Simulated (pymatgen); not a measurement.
# X-ray and neutron powder patterns of Mn₃C

Mn₃C in the orthorhombic space group Pnma; a = 4.939 Å, b = 6.704 Å and c = 4.437 Å (computed by DFT). Both patterns were computed from this one structure by kinematic theory, for X-rays of 0.1173 Å and neutrons of 1.5402 Å (nuclear scattering alone). The axis Q = 4π sin θ/λ doesn’t depend on the wavelength, so lines of the same planes stand at the same place.

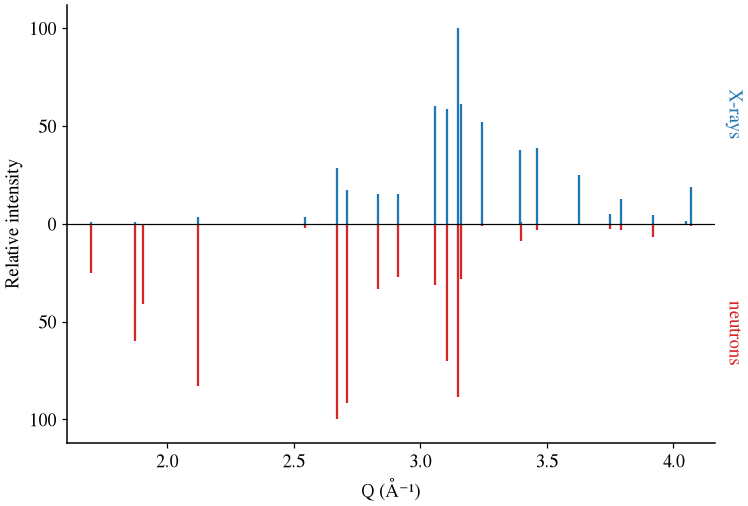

In the range that both cover, (031) (d = 1.996 Å) is the strongest line with X-rays and (121) (d = 2.352 Å) with neutrons. (111) goes from 3 % with X-rays to 83 % with neutrons. (112) goes from 52 % with X-rays to 1 % with neutrons. X-rays scatter from electrons, so Mn with 25 of them outweighs C with 6, and the atoms' scattering falls off towards high Q. Neutrons scatter from nuclei, without such a fall-off, and with scattering lengths that have nothing to do with the number of electrons: −3.7 fm for Mn and 6.6 fm for C. The negative sign of Mn means a phase opposite to that of the other nuclei. The X-ray pattern was computed with B factors of 0.7 to 0.9 Å², the neutron pattern with B factors of 1.2 to 1.5 Å². Both patterns are scaled to their strongest line in the range shown; lines under about 0.5 % are missing. The run says nothing on whether this crystal structure is the stable one.

Measured cost of the runs behind these results (pymatgen, Mn3C), all on 1 thread of Intel Xeon 6975P-C (Granite Rapids), shared host:

| run | wall time |
| --- | --- |
| X-ray powder pattern | 1.1 s |
| neutron powder pattern | 1.1 s |
